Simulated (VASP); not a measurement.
## Si2W: pressure against volume, fitted and tested on a withheld row

System: Si2W, 2 Si and 1 W in the cell, space group I4/mmm. From the study “A VASP study of Si2W (PBE + D3(BJ)): structure first, properties next”.

Method: PBE with D3(BJ); plane waves and PAW (Si, W) (VASP 6.6.1). Settings shared by all rows: PAW datasets (Si, W), PAW release PBE 64, 10×10×10 k-mesh, ENCUT 400 eV, ISMEAR 0, SIGMA 0.05 eV. Modes at Γ alone can't show that the crystal is stable at other wave vectors. No search among competing phases was made, and a listed structure need not be the one stable at ambient conditions. All values are for a static lattice at zero temperature.

Each row is one run; the cell is scaled evenly and the fractional positions agree within 0.0002.

Results; the value marked ? is withheld:

```tsv
volume (Å³/atom)	pressure (GPa)
12.429	17.36
12.694	?
12.958	5.17
13.223	0.00
13.487	-4.64
13.752	-8.79
14.016	-12.52
```

Q: Choose a law, fit it, and give the withheld pressure (volume = 12.694 Å³/atom).

**Law.** The bulk modulus is B = −dP/d ln V, and it changes with volume, so the pressure is fitted as a parabola in u = ln(V/13.223). In symbols, P = c0 + c1 u + c2 u², with pressure in GPa.

**Fit.** Least squares on 6 rows gives c0 = -0.0020759, c1 = -246.304 and c2 = 546.681.

```tsv
volume (Å³/atom)	u	computed	fit	computed − fit
12.429	-0.061925	17.36	17.347	0.013
12.958	-0.020244	5.17	5.208	-0.038
13.223	0	0.00	-0.002	0.002
13.487	0.019769	-4.64	-4.658	0.018
13.752	0.039227	-8.79	-8.823	0.033
14.016	0.058242	-12.52	-12.493	-0.027
```

At V = 13.223, where u = 0, the slope gives B = −dP/d ln V = 246 GPa. The fit crosses zero pressure at u = -8.4e-6, V = 13.22 Å³/atom.

Shape and fractional positions are held, so this modulus can lie above that of a cell free to relax.

**Prediction.** At volume = 12.694 Å³/atom, u = -0.040828, so the law predicts 10.965 GPa. The computed value is 10.93 GPa, 0.035 below the prediction (0.3 % of it). The row lies between fitted rows, so this is an interpolation. The miss is 1.4 times the rms residual of the fit, 0.025.

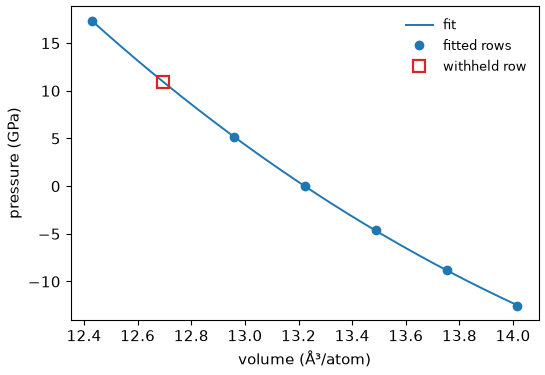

The rows, the fitted law and the withheld row.

Measured cost of this study's runs, whether or not they are used above (VASP, SCF, PBE+D3(BJ), Si2W, 3 atoms, k-mesh 10×10×10, cutoff 400 eV): 6 runs, 19 to 34 s each, on 2 MPI ranks of Intel Xeon Platinum 8488C (Sapphire Rapids), shared host.

[Lines on the potential files, build, host, timing and source positions are cut from VASP's logs without a mark.]

[Logs are printed without paths, hosts, clocks, repeated set-up lines and the standing remarks that a program may print on its own settings, such as how far it seeks lower states.]

[Hosts, paths, dates, database ids (printed as entryN), source tags and the programs' standing remarks are cut or masked in the printed files.]

[A measured line is paired with the nearest computed mode of its activity, which favours agreement.]

[In band tables of VASP the shares of atoms and orbitals are scaled to a sum of 1 inside the atoms' spheres.]
